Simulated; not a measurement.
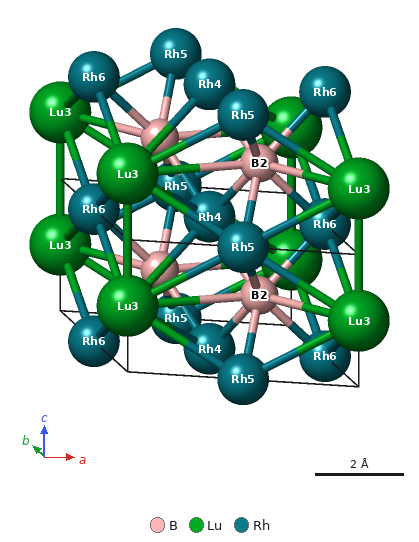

**Figure 1.** The input geometry (ball-and-stick view of the cell of the calculation, repeated 1 × 1 × 2, seen slightly off an axis; atoms are numbered from 1 in the order of the input). An atom can appear more than once, as a periodic image.

# Single-point calculation, with input and output: LuRh3B2

The run: single-point calculation of LuRh3B2 (P6/mmm, 6 atoms in the cell). Method and program: DFT PBEsol, scalar-relativistic, plane waves, PAW, no spin polarisation.

The structure derives from a Materials Project entry. Figures and captions count atoms from 1; the log counts them from 0 in places.

## The input
```yaml
crystal:
  lattice:
    - [5.42176733, 0.0, 0.0]
    - [-2.71088367, 4.69538824, 0.0]
    - [0.0, 0.0, 3.12916554]
  atoms:
    - { symbol: B, position: [0.3333333333, 0.6666666667, 0.5] }
    - { symbol: B, position: [0.6666666667, 0.3333333333, 0.5] }
    - { symbol: Lu, position: [0.0, 0.0, 0.5] }
    - { symbol: Rh, position: [0.5, 0.5, 0.0] }
    - { symbol: Rh, position: [0.5, 0.0, 0.0] }
    - { symbol: Rh, position: [0.0, 0.5, 0.0] }
basis:
  ecutwfc: 420
kpoints:
  mp_grid: { grid: [6, 6, 6] }
hamiltonian:
  xc: pbesol
scf:
  occupations: { method: gaussian, width: 0.1 }
output:
  forces: true
  stress: true
  eigenvalues: true
```

Machine: 8 threads of AMD EPYC (Zen 3), 32 GiB of memory available, shared host.

Launched with:
```bash
dft run input.yaml --threads 8 --pin off --max-ram 14336MiB --backend cpu --events-out ev --progress --plain --runs-dir out
```

## Output
```
Engine: dft, x86_64-unknown-linux-gnu
Pseudopotentials: kind: paw
Pseudopotential: B, paw, valence charge 3, recommended cutoff 420 eV (normal), B.paw
Pseudopotential: Lu, paw, valence charge 25, recommended cutoff 420 eV (normal), Lu.paw
Pseudopotential: Rh, paw, valence charge 17, recommended cutoff 420 eV (normal), Rh.paw
Functional definition: PBEsol
  exchange = pbesol_x
  correlation = pbesol_c
Crystal: 6 atoms, lattice volume = 79.660 Å³
Basis set: ecut = 420 eV, 1565 PW (Γ), exchange–correlation on 80×80×48 points (8 copies of the dense FFT grid, shifted against one another)
Bands: 50, of which v1, the nominal top of the filled ones, is band 41 counted from 1 (40 counted from 0)
Symmetry: 24 space group operations
Space group: P6/mmm (ITA 191), of the structure as read, at distance tolerance 4.3e-5 Å
k-points: 28 of 216
Non-local potential: B, projectors of the file, l = 0: 2, l = 1: 2, l = 2: 1
Non-local potential: Lu, projectors of the file, l = 0: 3, l = 1: 2, l = 2: 2, l = 3: 3
Non-local potential: Rh, projectors of the file, l = 0: 3, l = 1: 2, l = 2: 2, l = 3: 1
PAW form: soft (Blöchl's): semilocal exchange-correlation on the pseudo side does not see the compensation charge
PAW frozen core: B, regenerated for the run's functional, and the local potential with it (the file was generated under x = pbe(κ = 0.804, μ = 0.2195149727645171), c = pbe(β = 0.06672455060314922))
PAW frozen core: Lu, regenerated for the run's functional, and the local potential with it (the file was generated under x = pbe(κ = 0.804, μ = 0.2195149727645171), c = pbe(β = 0.06672455060314922))
PAW frozen core: Rh, regenerated for the run's functional, and the local potential with it (the file was generated under x = pbe(κ = 0.804, μ = 0.2195149727645171), c = pbe(β = 0.06672455060314922))
PAW one-centre angular grid: B, 110 points (default); XC on 64 Gauss nodes
PAW one-centre angular grid: Lu, 590 points (default); XC on 64 Gauss nodes
PAW one-centre angular grid: Rh, 590 points (default); XC on 64 Gauss nodes
Initial density: superposition of atomic densities (neutral atoms: chi_scale 0, normalization atom), corrected by the library's trained network
Initial wavefunctions: pseudopotential atomic-orbital guess
Functional: x = pbesol(κ = 0.804, μ = 0.12345679012345678), c = pbesol(β = 0.046)
SCF iter   1: F=—  HF=-33937.365298 eV  |F-HF|=—  |Δ(HF+E_count)|=         —  Δρ=1.02e-2  dr2=4.16e-2  ethr=1.77e-3  ⟨swp⟩=6.0  Hψ=5866  notcnv=0  defer=3
preconditioner: auto → Kerker (q_TF=auto, 2.741 Å⁻¹)  [metal: Δε(μ)=0.093 eV  Ē_g=9.745 eV  σ=0.100 eV  W_gap=0.49  n_scr=32 (ndim 8)  ℏωp=31.1 eV  f_vac=0.000  D(μ)=1.85/eV (n_scr^D=8)]
SCF iter   2: F=—  HF=-33937.352666 eV  |F-HF|=—  |Δ(HF+E_count)|=   1.26e-2  Δρ=5.20e-3  dr2=1.26e-2  ethr=5.07e-5  ⟨swp⟩=2.0  Hψ=2771  notcnv=0  defer=6
SCF iter   3: F=—  HF=-33937.350121 eV  |F-HF|=—  |Δ(HF+E_count)|=   2.55e-3  Δρ=1.21e-3  dr2=7.30e-4  ethr=1.53e-5  ⟨swp⟩=2.0  Hψ=2078  notcnv=0  defer=6
SCF iter   4: F=—  HF=-33937.349411 eV  |F-HF|=—  |Δ(HF+E_count)|=   7.10e-4  Δρ=7.77e-4  dr2=4.21e-4  ethr=8.90e-7  ⟨swp⟩=3.0  Hψ=2816  notcnv=0  defer=6
SCF iter   5: F=—  HF=-33937.349264 eV  |F-HF|=—  |Δ(HF+E_count)|=   1.47e-4  Δρ=2.39e-4  dr2=9.31e-5  ethr=5.13e-7  ⟨swp⟩=2.8  Hψ=2847  notcnv=0  defer=14
SCF iter   6: F=—  HF=-33937.349244 eV  |F-HF|=—  |Δ(HF+E_count)|=   2.00e-5  Δρ=9.27e-5  dr2=1.15e-5  ethr=1.14e-7  ⟨swp⟩=2.0  Hψ=2189  notcnv=0  defer=14
SCF iter   7: F=—  HF=-33937.349241 eV  |F-HF|=—  |Δ(HF+E_count)|=   3.13e-6  Δρ=3.10e-5  dr2=1.03e-6  ethr=1.41e-8  ⟨swp⟩=2.0  Hψ=2420  notcnv=0  defer=14
SCF iter   8: F=-33937.349240 eV  HF=-33937.349240 eV  |F-HF|=4.95e-9  |Δ(HF+E_count)|=   2.80e-7  Δρ=5.91e-6  dr2=2.40e-8  ethr=1.22e-10  ⟨swp⟩=11.4  Hψ=10022  notcnv=0
SCF 1 converged in 8 iterations: F = -33937.349240 eV  dr2 = 2.40e-8
  greatest PAW one-centre occupation: 1.000 electrons in one spin orbital (limit 2), on the Rh atom at site 4 (counted from 0), in its partial waves of l = 0
SCF converged after 8 iterations
Free energy (F): -33937.349240 eV
Harris-Foulkes:  -33937.349240 eV  (|F-HF|=4.95e-9)
Internal energy: -33937.339242 eV  (E = F + TS)
E sigma→0 (E₀):  -33937.344241 eV
Entropy (-TS):   -0.009998 eV (-1.666 meV/atom)
Fermi energy:    18.356198 eV
--- Per-component energies (eV) ---
  E_band       = -274.508534
  E_kinetic    = 2232.372684
  E_local      = -11686.584585  (includes V_loc(G=0)·N_el)
  E_nonlocal   = 1672.714580
  E_hartree    = 4573.241758
  E_xc         = -943.131157
  E_vxc        = -1168.816612  (∫ρ·V_xc dr)
  E_paw        = -17977.545304  (= ΣΔE_a)
  E_vpaw       = -470.676744  (= ΣTr[D̂ρ^β])
  E_aug_tail   = 0.002508  (compensation charges beyond the density's cutoff)
  E_ewald      = -11810.459914
  E_core_change = 2.050189  (= ΣΔE_core)
  E_smearing   = -0.009998  (= −TS)
  E_closure    = 0.000000  (closes the sum)
  Σ components = -33937.349240   (vs F -33937.349240, Δ=0.00e0)
--- Forces (eV/Å), atoms counted from 1 ---
  atom   1  B     -0.00000000     0.00000000     0.00000000
  atom   2  B      0.00000000    -0.00000000     0.00000000
  atom   3  Lu     0.00000000     0.00000000     0.00000000
  atom   4  Rh    -0.00000000     0.00000000     0.00000000
  atom   5  Rh     0.00000000     0.00000000     0.00000000
  atom   6  Rh     0.00000000     0.00000000     0.00000000
  max |Σ_I F_I| component: 2.78e-17 eV/Å
--- Stress (GPa, compression-positive) ---
      -11.017192       0.000000       0.000000
        0.000000     -11.017192       0.000000
        0.000000       0.000000      -7.651232
  P = ⅓ Tr σ = -9.8952 GPa (-98.952 kbar)
--- Band table (eV; the first three rows and the last of 28) ---
  k-point 0: bands = ["-60.1875", "-60.1341", "-60.1341", "-37.7173", "-28.5801", "-28.2011", "-28.2011", "-28.1017", "-28.0406", "-28.0406", "-27.8974", "-27.8974", "-27.7835", "-8.3628", "-8.3628", "-8.1858", "7.7980", "12.2326", "12.2326", "12.3718", "12.6484", "12.6574", "13.4321", "13.4712", "13.4712", "13.5415", "13.5695", "13.5695", "13.5857", "13.6479", "14.3322", "14.3322", "15.7107", "15.7107", "16.8276", "16.8276", "17.2943", "17.2943", "17.2952", "17.2952", "17.5676", "19.0510", "19.3305", "19.5732", "20.6969", "20.6969", "24.0325", "24.0325", "24.2902", "24.2902"]
  k-point 1: bands = ["-60.1862", "-60.1328", "-60.1328", "-37.7082", "-28.5775", "-28.1986", "-28.1986", "-28.1246", "-28.0618", "-28.0618", "-27.8955", "-27.8955", "-27.7820", "-8.3593", "-8.3456", "-8.3456", "8.2425", "11.0025", "12.7070", "12.7070", "12.7248", "13.4849", "13.4849", "13.5088", "13.5617", "13.5617", "13.5814", "13.5842", "13.6430", "14.3017", "14.5558", "14.5558", "14.6709", "14.6709", "16.9250", "16.9250", "16.9455", "16.9455", "17.3647", "18.2911", "18.2911", "18.8744", "19.0594", "20.3911", "20.4059", "20.4059", "22.7720", "22.7720", "24.0518", "24.6749"]
  k-point 2: bands = ["-60.1836", "-60.1302", "-60.1302", "-37.6900", "-28.5722", "-28.1936", "-28.1936", "-28.1700", "-28.1041", "-28.1041", "-27.8919", "-27.8919", "-27.7790", "-8.6914", "-8.3109", "-8.3109", "9.4273", "9.9862", "12.2760", "13.4165", "13.4165", "13.4463", "13.4463", "13.4517", "13.5720", "13.6058", "13.6756", "13.6756", "13.8674", "13.8674", "14.2932", "15.3170", "15.3170", "15.7811", "16.4873", "16.4873", "16.9936", "17.1293", "17.1293", "18.1068", "18.3418", "18.3418", "19.0762", "19.3906", "19.3906", "22.4060", "23.4863", "23.7047", "23.7047", "24.1755"]
  k-point 27: bands = ["-60.1557", "-60.1557", "-60.1290", "-37.6808", "-28.3585", "-28.3585", "-28.1593", "-28.1593", "-28.1274", "-28.1251", "-27.9563", "-27.8591", "-27.8591", "-8.8433", "-8.2899", "-8.2899", "10.3995", "10.3995", "12.6561", "12.6561", "13.0401", "13.4424", "13.5270", "13.5270", "13.5374", "13.5374", "13.5576", "13.5823", "14.4260", "14.4260", "14.5317", "14.7406", "14.7406", "14.8191", "16.5878", "16.8297", "16.8297", "17.0288", "17.0288", "17.8566", "17.9830", "17.9830", "18.7375", "19.8425", "22.1525", "22.1525", "22.8071", "22.8071", "24.0381", "24.5681"]
```

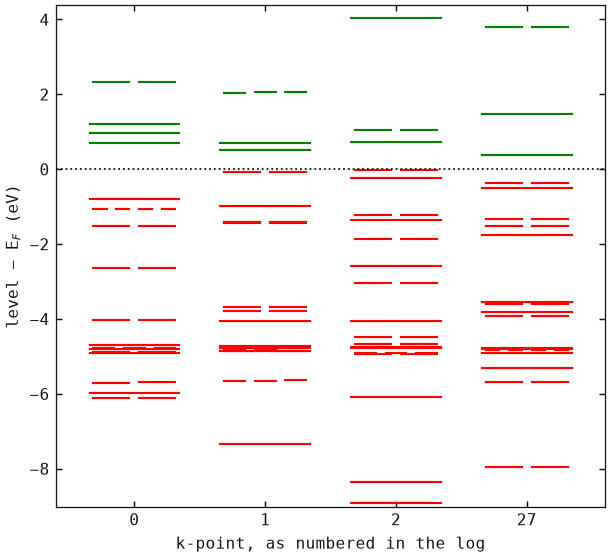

**Figure 2.** Kohn–Sham levels near the Fermi level (dotted) at the few k-points that the log prints; levels within 0.02 eV of each other stand side by side. The system is metallic on the full mesh.

## Summary

| quantity | value |
| --- | --- |
| outcome | converged |
| space group (tolerance 0.01 Å) | P6/mmm (191) |
| electrons treated | 82 |
| free energy | −33937.3492 eV |
| Fermi energy | 18.356 eV |
| gap on the k-point mesh | none (metallic) |
| pressure | −9.90 GPa |
| largest force (length of the vector) | under 0.001 eV/Å |
| wall time | 1.2 s (CPU time 7.1 s) |
| peak memory | 0.6 GiB |

The cell is under a tension of 9.9 GPa at this level, so it is not at its equilibrium volume.
